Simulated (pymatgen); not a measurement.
# Site occupancy in a powder pattern: La for Dy in DyHO₂

DyHO₂ in the orthorhombic space group Pnma, with a = 10.807 Å, b = 3.519 Å and c = 5.039 Å (computed by DFT). Kinematic patterns for neutrons of 1 Å, with 40 % of the Dy atoms replaced at random by La. Each pattern is scaled to its strongest line.

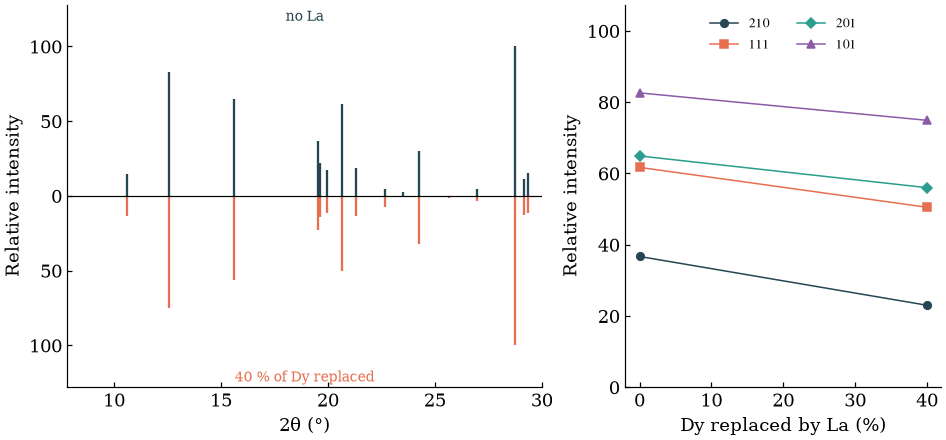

(210) at 19.52° changes most, from 37 % of the strongest line to 23 %. The cell was kept fixed, so the lines stay where they are; in a real solid solution the lattice constants would change too and shift them. The structure is taken as given: this run doesn't tell whether it is the form that the compound takes at room conditions.

What the underlying runs cost (pymatgen, neutron powder pattern, DyHO2): 2 runs, 1.2 s each, on 1 thread of Arm Neoverse V2, shared host.
